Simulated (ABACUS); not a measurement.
InAs: single-point calculation (part 1 of 3)

- system: InAs (Fm-3m, 2 atoms in the cell)
- method: Kohn-Sham DFT of a periodic cell, HSE-type, PseudoDojo NC SR 0.4.1 PBE standard, no spin polarisation (ABACUS 3.10.1)

The structure derives from a Materials Project entry. It belongs to a series of runs on one base structure; here: exact_exchange_share = 0.4.

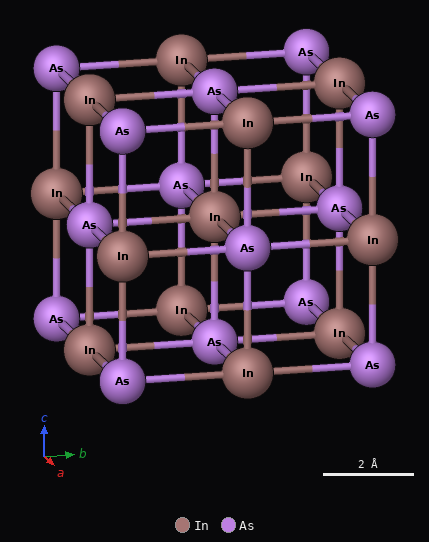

The input geometry (ball-and-stick view of the cell 4 times as large as that of the calculation, set on its symmetry axes, seen slightly off an axis). An atom can appear more than once, as a periodic image. Near neighbours in the periodic cell (some may lie outside the picture): In has 6 As at 2.88 Å; As has 6 In at 2.88 Å.

## The input
```
INPUT_PARAMETERS
suffix              InAs
calculation         scf
basis_type          lcao
pseudo_dir          ./
orbital_dir         ./
symmetry            1
dft_functional      hse
ecutwfc             100
pseudo_rcut         7
nspin               1
nbands              18
ks_solver           genelpa
smearing_method     fd
smearing_sigma      0.00367493
scf_thr             1e-07
scf_nmax            100
mixing_type         broyden
mixing_beta         0.7
exx_hybrid_alpha    0.4
exx_hse_omega       0.11
exx_separate_loop   1
scf_ene_thr         1e-05
exx_pca_threshold   0.001
out_mul             1
out_chg             1
out_pot             2
out_elf             1
```

## File STRU
```
ATOMIC_SPECIES
In 114.8180 In.upf
As 74.9216 As.upf

NUMERICAL_ORBITAL
In_confined-atom_8au_2s2p2d.orb
As_confined-atom_7au_2s2p2d.orb

LATTICE_CONSTANT
1.8897261246

LATTICE_VECTORS
0.0000000000 2.8773040000 2.8773040000
2.8773040000 0.0000000000 2.8773040000
2.8773040000 2.8773040000 0.0000000000

ATOMIC_POSITIONS
Direct

In
0.0
1
0.5000000000 0.5000000000 0.5000000000 1 1 1

As
0.0
1
0.0000000000 0.0000000000 0.0000000000 1 1 1
```

## File KPT
```
K_POINTS
0
Gamma
4 4 4 0 0 0
```

Machine: 8 threads of Intel Xeon (Sapphire Rapids), 32 GiB of memory available, shared host.

Launch command:
```bash
OMP_NUM_THREADS=8 abacus > log
```

## Log
```
ABACUS v3.10.1

               Atomic-orbital Based Ab-initio Computation at UStc

 ------------------------------------------------------------------------------------

 READING GENERAL INFORMATION
                           global_out_dir = OUT.InAs/
                           global_in_card = INPUT
                               pseudo_dir = ./
                              orbital_dir = ./
                                    DSIZE = 1
                                    GSIZE = 1

 READING UNITCELL INFORMATION
                                    ntype = 2
                  lattice constant (Bohr) = 1.88973
              lattice constant (Angstrom) = 1

 READING ATOM TYPE 1
                               atom label = In
                      L=0, number of zeta = 2
                      L=1, number of zeta = 2
                      L=2, number of zeta = 2
             number of atom for this type = 1

 READING ATOM TYPE 2
                               atom label = As
                      L=0, number of zeta = 2
                      L=1, number of zeta = 2
                      L=2, number of zeta = 2
             number of atom for this type = 1

                        TOTAL ATOM NUMBER = 2
DIRECT COORDINATES
    atom                   x                   y                   z     mag                  vx                  vy                  vz
taud_In1            0.5000000000        0.5000000000        0.5000000000  0.0000        0.0000000000        0.0000000000        0.0000000000
taud_As1            0.0000000000        0.0000000000        0.0000000000  0.0000        0.0000000000        0.0000000000        0.0000000000

                          Volume (Bohr^3) = 321.502
                             Volume (A^3) = 47.6416

 Lattice vectors: (Cartesian coordinate: in unit of a_0)
                   +0             +2.8773             +2.8773
              +2.8773                  +0             +2.8773
              +2.8773             +2.8773                  +0
 Reciprocal vectors: (Cartesian coordinate: in unit of 2 pi/a_0)
            -0.173774           +0.173774           +0.173774
            +0.173774           -0.173774           +0.173774
            +0.173774           +0.173774           -0.173774
 The esolver type has been set to : ksdft_lcao

                PAO radial cut off (Bohr) = 7

 Read in pseudopotential file is In.upf
                     pseudopotential type = NC
          exchange-correlation functional = PBE
                 nonlocal core correction = 1
                        valence electrons = 13
                                     lmax = 2
                           number of zeta = 3
                     number of projectors = 6
                           L of projector = 0
                           L of projector = 0
                           L of projector = 1
                           L of projector = 1
                           L of projector = 2
                           L of projector = 2
 XC functional updated to : hse
          exchange-correlation functional = HSE
                PAO radial cut off (Bohr) = 7

 Read in pseudopotential file is As.upf
                     pseudopotential type = NC
          exchange-correlation functional = PBE
                 nonlocal core correction = 1
                        valence electrons = 15
                                     lmax = 2
                           number of zeta = 3
                     number of projectors = 6
                           L of projector = 0
                           L of projector = 0
                           L of projector = 1
                           L of projector = 1
                           L of projector = 2
                           L of projector = 2
 XC functional updated to : hse
          exchange-correlation functional = HSE
     initial pseudo atomic orbital number = 18

 SETUP THE ELECTRONS NUMBER
            electron number of element In = 13
      total electron number of element In = 13
            electron number of element As = 15
      total electron number of element As = 15
            AUTOSET number of electrons:  = 28
                           occupied bands = 14
                                   NLOCAL = 36
                                   NBANDS = 18
                                   NBANDS = 18
                                   NLOCAL = 36

%%%%%%%%%%%%%%%%%%%%%%%%%%%%%%%%%%%%%%%%%%%%%%%%%%%%%%%%%%%%%%%%%%%%%%%%%%%%%%%%%%%%%%%%%%%%%%%%%%%%%%%%%%
 Warning: the number of valence electrons in pseudopotential > 3 for In: [Kr] 4d10 5s2 5p1
 Warning: the number of valence electrons in pseudopotential > 5 for As: [Ar] 3d10 4s2 4p3
 Pseudopotentials with additional electrons can yield (more) accurate outcomes, but may be less efficient.
 If you're confident that your chosen pseudopotential is appropriate, you can safely ignore this warning.
%%%%%%%%%%%%%%%%%%%%%%%%%%%%%%%%%%%%%%%%%%%%%%%%%%%%%%%%%%%%%%%%%%%%%%%%%%%%%%%%%%%%%%%%%%%%%%%%%%%%%%%%%%

 SETUP THE PLANE WAVE BASIS
 energy cutoff for charge/potential (unit:Ry) = 400
            fft grid for charge/potential = [ 50, 50, 50 ]
                        fft grid division = [ 5, 5, 5 ]
        big fft grid for charge/potential = [ 10, 10, 10 ]
                                     nbxx = 1000
                                     nrxx = 125000

 SETUP PLANE WAVES FOR CHARGE/POTENTIAL
                    number of plane waves = 43599
                         number of sticks = 1639

 PARALLEL PW FOR CHARGE/POTENTIAL
     PROC   COLUMNS(POT)             PW
        1           1639          43599
 --------------- sum -------------------
        1           1639          43599
                            number of |g| = 402
                                  max |g| = 36.116
                                  min |g| = 0

----------- Double Check Mixing Parameters Begin ------------
mixing_type: broyden
mixing_beta: 0.7
mixing_gg0: 1
mixing_gg0_min: 0.1
mixing_ndim: 8
----------- Double Check Mixing Parameters End ------------

 LATTICE VECTORS: (CARTESIAN COORDINATE: IN UNIT OF A0)
                   +0             +2.8773             +2.8773
              +2.8773                  +0             +2.8773
              +2.8773             +2.8773                  +0
                       right hand lattice = 1
                                   NORM_A = 4.06912
                                   NORM_B = 4.06912
                                   NORM_C = 4.06912
                           ALPHA (DEGREE) = 60
                           BETA  (DEGREE) = 60
                           GAMMA (DEGREE) = 60

 The lattice vectors have been changed (STRU_SIMPLE.cif)

(for optimal symmetric configuration:)
                             BRAVAIS TYPE = 3
                     BRAVAIS LATTICE NAME = 03. Cubic F (face-centered)
                                    ibrav = 3
                                    IBRAV = 3
                                  BRAVAIS = FACE CENTERED CUBIC
                       LATTICE CONSTANT A = 5.75461
Original cell was already a primitive cell.
                        ROTATION MATRICES = 48
              PURE POINT GROUP OPERATIONS = 48
                   SPACE GROUP OPERATIONS = 48
                              POINT GROUP = O_h
               POINT GROUP IN SPACE GROUP = O_h

 SETUP K-POINTS
                                    nspin = 1
                   Input type of k points = Monkhorst-Pack(Gamma)
                                   nkstot = 64
                       right hand lattice = 1
(for reciprocal lattice: )
                             BRAVAIS TYPE = 2
                     BRAVAIS LATTICE NAME = 02. Cubic I (body-centered)
                                    ibrav = 2
                       right hand lattice = 1
(for k-lattice: )
                             BRAVAIS TYPE = 2
                     BRAVAIS LATTICE NAME = 02. Cubic I (body-centered)
                                    ibrav = 2
                       right hand lattice = 1
                        ROTATION MATRICES = 48
                               nkstot_ibz = 8
K-POINTS REDUCTION ACCORDING TO SYMMETRY
     IBZ    DIRECT_X    DIRECT_Y    DIRECT_Z  WEIGHT  ibz2bz
       1  0.00000000  0.00000000  0.00000000  0.0156       0
       2  0.25000000  0.25000000  0.25000000  0.1250       1
       3  0.50000000  0.50000000  0.50000000  0.0625       2
       4  0.25000000  0.25000000  0.00000000  0.0938       5
       5  0.50000000  0.50000000  0.25000000  0.3750       6
       6  0.50000000  0.25000000  0.25000000  0.1875       7
       7  0.50000000  0.50000000  0.00000000  0.0469      10
       8  0.50000000  0.25000000 -0.25000000  0.0938      27

                               nkstot now = 8
[... K-POINTS DIRECT COORDINATES: 8 rows ...]

           k-point number in this process = 8
       minimum distributed K point number = 8
[... stars of the k points ...]

[... K-POINTS CARTESIAN COORDINATES: 8 rows ...]

[... K-POINTS DIRECT COORDINATES: 8 rows ...]

 SETUP PLANE WAVES FOR WAVE FUNCTIONS
     energy cutoff for wavefunc (unit:Ry) = 100
              fft grid for wave functions = [ 50, 50, 50 ]
                    number of plane waves = 6567
                         number of sticks = 463

 PARALLEL PW FOR WAVE FUNCTIONS
     PROC   COLUMNS(POT)             PW
        1            463           6567
 --------------- sum -------------------
        1            463           6567

 SET NONLOCAL PSEUDOPOTENTIAL PROJECTORS
 SET NONLOCAL PSEUDOPOTENTIAL PROJECTORS
 max number of nonlocal projetors among all species is 6

 Auxiliary basis functions
		In		5 s		4 p		5 d		3 f		3 g
		As		5 s		4 p		5 d		3 f		3 g

 -------------------------------------------
 SELF-CONSISTENT
 -------------------------------------------

 SETUP SEARCHING RADIUS FOR PROGRAM TO SEARCH ADJACENT ATOMS
                  longest orb rcut (Bohr) = 8
   longest nonlocal projector rcut (Bohr) = 2.42
                     search radius (Bohr) = 20.8
              searching radius is (Bohr)) = 20.8
         searching radius unit is (Bohr)) = 1.89
                         PeriodicBoundary = 1
                        Radius(unit:lat0) = 11
                                   glayer = [ 5, 5, 5 ]
                             glayer_minus = [ 4, 4, 4 ]

Find the coordinate range of the input atom(unit:lat0).
                                  min_tau = [ -23, -23, -23 ]
                                  max_tau = [ 25.9, 25.9, 25.9 ]
                                BoxNumber = [ 9, 9, 9 ]

 SETUP EXTENDED REAL SPACE GRID FOR GRID INTEGRATION
                          real space grid = [ 50, 50, 50 ]
                 big cell numbers in grid = [ 10, 10, 10 ]
             meshcell numbers in big cell = [ 5, 5, 5 ]
                        extended fft grid = [ 13, 13, 13 ]
                dimension of extened grid = [ 37, 37, 37 ]
                            UnitCellTotal = 125
              Atom number in sub-FFT-grid = 2
    Local orbitals number in sub-FFT-grid = 36
                                ParaV.nnr = 81000
                                 init_chg = atomic

 LCAO ALGORITHM --------------- ION=   1  ELEC=   1--------------------------------
 DeltaE_womix = -4697.24 eV

 Density error is 0.0431390333534
----------------------------------------------------------
     Energy           Rydberg                 eV
----------------------------------------------------------
 E_KohnSham     -344.9854113111      -4693.7673207053
 E_Harris       -344.8429823140      -4691.8294747840
 E_Fermi        0.7353898457         10.0054921529
----------------------------------------------------------

 LCAO ALGORITHM --------------- ION=   1  ELEC=   2--------------------------------
 DeltaE_womix = 8.98654 eV

 Density error is 0.0141047656866
----------------------------------------------------------
     Energy           Rydberg                 eV
----------------------------------------------------------
 E_KohnSham     -345.0047467795      -4694.0303932488
 E_Harris       -345.7001359914      -4703.4916488582
 E_Fermi        0.7635727381         10.3889400753
----------------------------------------------------------

 LCAO ALGORITHM --------------- ION=   1  ELEC=   3--------------------------------
 DeltaE_womix = -0.973385 eV

 Density error is 0.00592056706354
----------------------------------------------------------
     Energy           Rydberg                 eV
----------------------------------------------------------
 E_KohnSham     -345.0077532721      -4694.0712986783
 E_Harris       -344.9400140790      -4693.1496596747
 E_Fermi        0.7577155266         10.3092486253
----------------------------------------------------------
```
